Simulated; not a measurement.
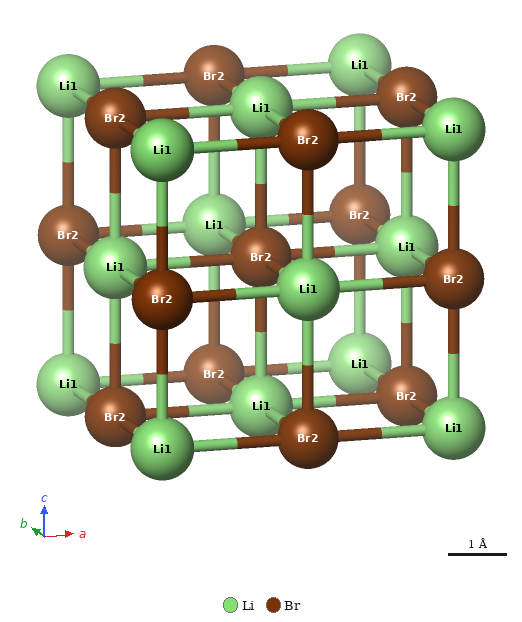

The structure (ball-and-stick view of the cell 4 times as large as that of the calculation, set on its symmetry axes, seen slightly off an axis; atoms are numbered from 1 in the order of the input). Near neighbours in the crystal (not all of them lie inside the picture): Li has 6 Br at 2.65 Å; Br has 6 Li at 2.65 Å.

## Single-point calculation of LiBr

System: LiBr (2 atoms in the cell).
Method: DFT LDA, scalar-relativistic, plane waves, PAW, no spin polarisation.

The structure derives from an entry of the Crystallography Open Database. Figures and captions count atoms from 1; the log counts them from 0 in places.

Input file:
```yaml
crystal:
  lattice:
    - [0.0, 2.6541103313, 2.6541103313]
    - [2.6541103313, 0.0, 2.6541103313]
    - [2.6541103313, 2.6541103313, 0.0]
  atoms:
    - { symbol: Li, position: [0.0, 0.0, 0.0] }
    - { symbol: Br, position: [0.5, 0.5, 0.5] }
basis:
  ecutwfc: 520.0
kpoints:
  mp_grid: { grid: [8, 8, 8] }
hamiltonian:
  xc: lda
  pseudopotentials: { kind: paw }
scf:
  occupations: { method: gaussian, width: 0.05 }
output:
  forces: true
  stress: true
  eigenvalues: true
  write_density: true
  write_potential: true
  elf: true
  volumetric_format: npy
```

Machine: 1 thread of Arm Neoverse N1, 98 GiB of memory available, shared host.

Command:
```bash
dft run input.yaml --threads 1 --pin off --max-ram 2048MiB --backend cpu --events-out ev --progress --plain --runs-dir out
```

Log:
```
Engine: dft, aarch64-unknown-linux-gnu
Pseudopotentials: kind: paw
Pseudopotential: Li, paw, valence charge 3, recommended cutoff 420 eV (normal), Li.paw
Pseudopotential: Br, paw, valence charge 7, recommended cutoff 420 eV (normal), Br.paw
Functional definition: SPW92
  exchange = slater_x
  correlation = pw_c
Crystal: 2 atoms, lattice volume = 37.393 Å³
Basis set: ecut = 520 eV, 965 PW (Γ)
Bands: 9, of which v1, the nominal top of the filled ones, is band 5 counted from 1 (4 counted from 0)
Symmetry: 48 space group operations
Space group: Fm-3m (ITA 225), of the structure as read, at distance tolerance 3.3e-5 Å
k-points: 29 of 512
Non-local potential: Li, projectors of the file, l = 0: 3, l = 1: 2, l = 2: 1
Non-local potential: Br, projectors of the file, l = 0: 2, l = 1: 2, l = 2: 2
PAW form: soft (Blöchl's): semilocal exchange-correlation on the pseudo side does not see the compensation charge
PAW frozen core: Br, regenerated for the run's functional, and the local potential with it (the file was generated under x = pbe(κ = 0.804, μ = 0.2195149727645171), c = pbe(β = 0.06672455060314922))
PAW one-centre angular grid: Li, 110 points (default); XC on 64 Gauss nodes
PAW one-centre angular grid: Br, 110 points (default); XC on 64 Gauss nodes
Initial density: superposition of atomic densities (neutral atoms: chi_scale 0, normalization atom), corrected by the library's trained network
Initial wavefunctions: pseudopotential atomic-orbital guess
Functional: x = slater, c = lda
SCF iter   1: F=—  HF=-2898.683145 eV  |F-HF|=—  |Δ(HF+E_count)|=         —  Δρ=5.16e-3  dr2=4.23e-3  ethr=1.77e-3  ⟨swp⟩=5.0  Hψ=1893  notcnv=0
preconditioner: auto → none  [insulator: Δε(μ)=5.158 eV  Ē_g=13.291 eV  σ=0.050 eV  W_gap=1.00  n_scr=8 (ndim 8)  ℏωp=17.2 eV  f_vac=0.000  D(μ)=0.00/eV (n_scr^D=0)  ε∞_Penn≈2.7]
SCF iter   2: F=—  HF=-2898.678977 eV  |F-HF|=—  |Δ(HF+E_count)|=   4.17e-3  Δρ=2.34e-3  dr2=9.26e-4  ethr=4.23e-5  ⟨swp⟩=2.0  Hψ=719  notcnv=0
SCF iter   3: F=—  HF=-2898.678159 eV  |F-HF|=—  |Δ(HF+E_count)|=   8.17e-4  Δρ=1.71e-4  dr2=5.20e-6  ethr=9.26e-6  ⟨swp⟩=2.0  Hψ=390  notcnv=0
SCF iter   4: F=—  HF=-2898.678161 eV  |F-HF|=—  |Δ(HF+E_count)|=   1.63e-6  Δρ=3.46e-5  dr2=7.76e-7  ethr=5.20e-8  ⟨swp⟩=2.2  Hψ=367  notcnv=0
iter 5 did not close the SCF: its close was put off for the readings that it lacked (scf_convergence_deferred on its scf_iter line)
SCF iter   5: F=-2898.678161 eV  HF=-2898.678161 eV  |F-HF|=1.22e-9  |Δ(HF+E_count)|=   2.92e-7  Δρ=6.67e-6  dr2=6.39e-9  ethr=7.76e-9  ⟨swp⟩=2.0  Hψ=364  notcnv=0
SCF iter   6: F=-2898.678161 eV  HF=-2898.678161 eV  |F-HF|=1.41e-11  |Δ(HF+E_count)|=  8.73e-10  Δρ=1.31e-6  dr2=2.13e-10  ethr=6.39e-11  ⟨swp⟩=6.1  Hψ=1452  notcnv=0
SCF 1 converged in 6 iterations: F = -2898.678161 eV  dr2 = 2.13e-10
  greatest PAW one-centre occupation: 1.000 electrons in one spin orbital (limit 2), on the Li atom at site 0 (counted from 0), in its partial waves of l = 0
```

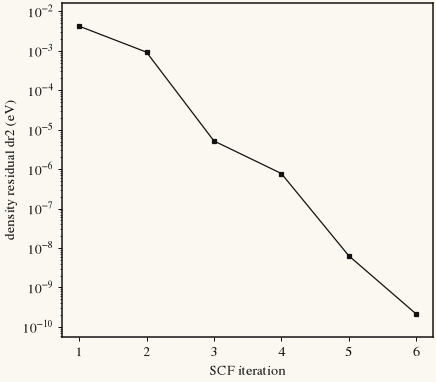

Convergence of the self-consistent field: density residual dr2 against the SCF iteration. The residual falls at every step.

```
SCF converged after 6 iterations
Free energy (F): -2898.678161 eV
Harris-Foulkes:  -2898.678161 eV  (|F-HF|=1.41e-11)
Internal energy: -2898.678161 eV  (E = F + TS)
E sigma→0 (E₀):  -2898.678161 eV
Fermi energy:    5.360330 eV
--- Per-component energies (eV) ---
  E_band       = -94.630321
  E_kinetic    = 157.243941
  E_local      = -293.130266  (includes V_loc(G=0)·N_el)
  E_nonlocal   = 38.994156
  E_hartree    = 73.112414
  E_xc         = -273.157104
  E_vxc        = -120.349476  (∫ρ·V_xc dr)
  E_paw        = -2179.184882  (= ΣΔE_a)
  E_vpaw       = -23.613490  (= ΣTr[D̂ρ^β])
  E_aug_tail   = -0.000103  (compensation charges beyond the density's cutoff)
  E_ewald      = -422.762827
  E_core_change = 0.206511  (= ΣΔE_core)
  E_smearing   = -0.000000  (= −TS)
  E_closure    = 0.000000  (closes the sum)
  Σ components = -2898.678161   (vs F -2898.678161, Δ=0.00e0)
--- Forces (eV/Å), atoms counted from 1 ---
  atom   1  Li    -0.00000000     0.00000000     0.00000000
  atom   2  Br     0.00000000    -0.00000000    -0.00000000
  max |Σ_I F_I| component: 1.08e-29 eV/Å
--- Stress (GPa, compression-positive) ---
        0.036060      -0.000000       0.000000
        0.000000       0.036060      -0.000000
       -0.000000      -0.000000       0.036060
  P = ⅓ Tr σ = 0.0361 GPa (0.361 kbar)
--- Band table (eV; the first three rows and the last of 29) ---
  k-point 0: bands = ["-40.4051", "-11.1112", "2.7824", "2.7824", "2.7824", "7.9376", "13.2453", "13.2453", "13.2453"]
  k-point 1: bands = ["-40.4048", "-11.0307", "2.0838", "2.7306", "2.7306", "8.4830", "12.5066", "13.0912", "13.0912"]
  k-point 2: bands = ["-40.4040", "-10.8246", "0.7962", "2.6144", "2.6144", "8.7762", "11.8831", "11.8831", "12.8009"]
  k-point 28: bands = ["-40.4022", "-10.2440", "0.1694", "0.1694", "1.4097", "11.0328", "11.3066", "12.3615", "12.3615"]
```

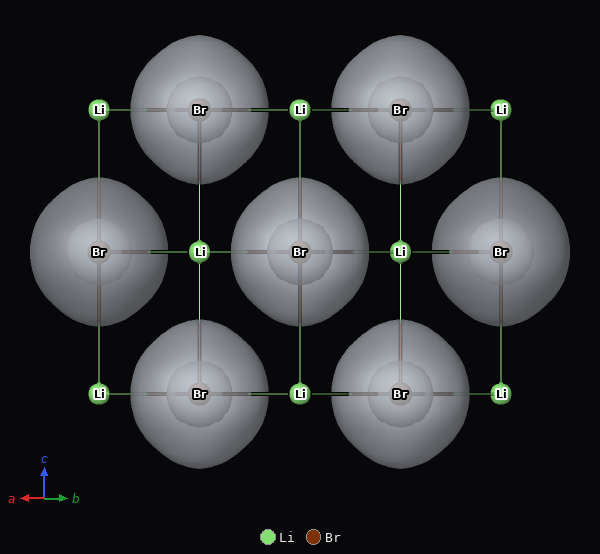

Isosurface of the ELF at 0.7 (grey), seen along [110]. Core shells and regions of very low density are left out. Sticks mark near contacts. The outline is the cell set on symmetry axes. Values along the shortest contacts: Li–Br (2.65 Å): the ELF is about 0.75 at the midpoint (a closed-shell, largely ionic contact). The fields are those of the smooth PAW valence density.

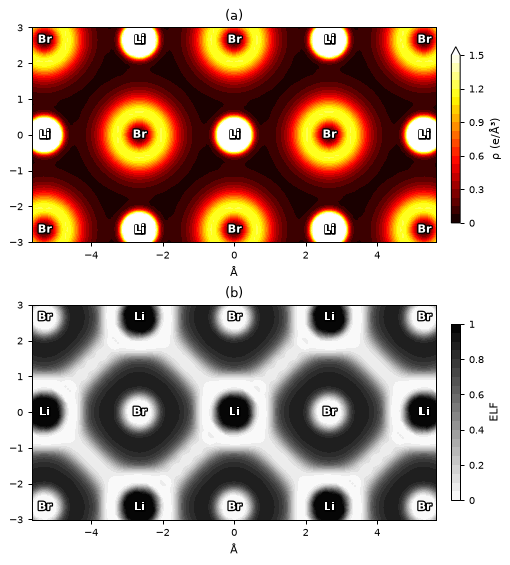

(a) valence pseudo-density; (b) electron localisation function on the (001) plane of the conventional cell. Li–Br (2.65 Å): the density is about 0.23 e/Å³ at the midpoint; the ELF is about 0.75 at the midpoint (two separate closed shells). Away from the nuclei the density in this plane falls to 0.05 e/Å³ at its lowest. The strong features right at Li lie inside the PAW spheres (semicore, d or f shells) and say nothing about bonding.

Key numbers:

| quantity | value |
| --- | --- |
| outcome | converged |
| space group (tolerance 0.01 Å) | Fm-3m (225) |
| electrons treated | 10 |
| free energy | −2898.6782 eV |
| Fermi energy | 5.360 eV |
| gap on the k-point mesh | 5.16 eV |
| pressure | 0.04 GPa |
| largest force (length of the vector) | under 0.001 eV/Å |
| wall time | 2.2 s |
| peak memory | 0.27 GiB |
